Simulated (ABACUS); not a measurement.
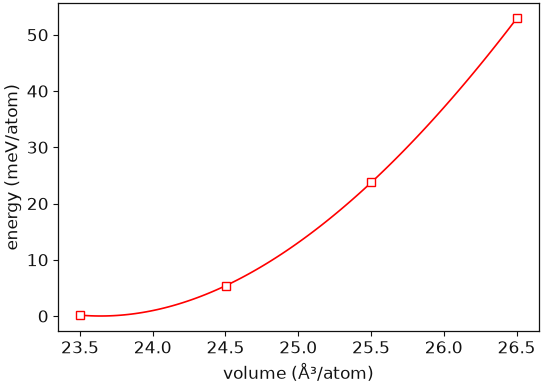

The figure shows the energy against volume for Sc, space group P6_3/mmc (No. 194).

Starting cell:
```
CELL_PARAMETERS angstrom
3.30900 0.00000 0.00000
-1.65450 2.86568 0.00000
0.00000 0.00000 5.27330
ATOMIC_POSITIONS crystal
Sc 0.66667 0.33333 0.75000
Sc 0.33333 0.66667 0.25000
```

Computed with ABACUS 3.10.1: DFT in plane waves or numerical atomic orbitals with pseudopotentials, no spin polarisation; energies at scaled volumes of the given cell, shape and fractions fixed, counted from the fit's minimum, third-order Birch-Murnaghan fit. Level: WC.

- k mesh: 7×7×4
- occupations: Fermi–Dirac
- smearing width: 0.05 eV
- potentials: PseudoDojo NC SR 0.5 PBE stringent
- wave cutoff: 1075 eV
- density cutoff: 4299 eV
- program settings: basis pw

From this curve and the settings, what does the calculation give for the pressure at the same points?

The pressure falls from 0.31 GPa at volume 23.50 Å³/atom to −5.47 GPa at 26.50 Å³/atom, and changes sign near 23.6 Å³/atom.

| volume (Å³/atom) | pressure (GPa) |
| --- | --- |
| 23.50 | 0.31 |
| 24.50 | −2.00 |
| 25.50 | −3.90 |
| 26.50 | −5.47 |

Caveats: shape and atomic fractions are frozen while scaling, which makes layered, chain and framework solids too stiff.

Timing: 5 timed runs behind this (WC equation of state; inputs of 2 atoms) took 2.8 to 12 s of wall time each (median 2.9 s), on 4 MPI ranks of AMD EPYC 9R45 (Zen 5). Launch command: `OMP_NUM_THREADS=1 mpirun -np 4 abacus > log`. The hosts were shared, so the times are rough.
